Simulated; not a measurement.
# The band structure of MgSe

MgSe (space group Fm3̄m, No. 225), a = 5.451 Å. These bands were computed with RPBE (a plane-wave cutoff of 420 eV and 10 × 10 × 10 k-points). Zero is the top of the valence band.

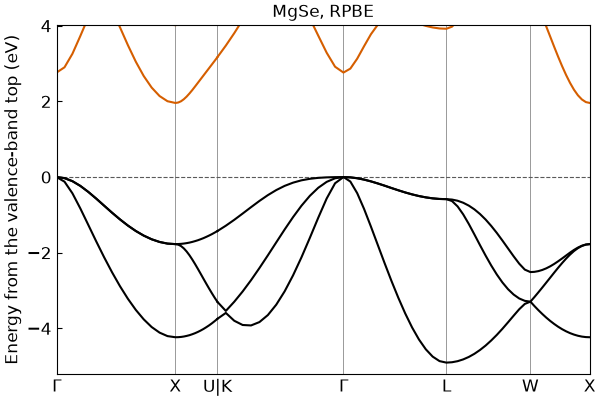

**Where on the path does the valence band peak?** At Γ.

**Where does the lowest empty state lie?** At X.

**Is the gap on this path direct, and how large is it?** Indirect, 1.96 eV; the smallest vertical gap is 2.76 eV.

RPBE as a rule gives too small a gap, so the measured one is probably larger. The run leaves out spin–orbit coupling, which splits some of these bands by up to a few tenths of an eV.

Run time: 4.6 s on 2 threads of Arm Neoverse V1, shared host (SCF, bands and DOS, RPBE, MgSe, 2 atoms, k-mesh 10×10×10, cutoff 420 eV, dense mesh 16×16×16).
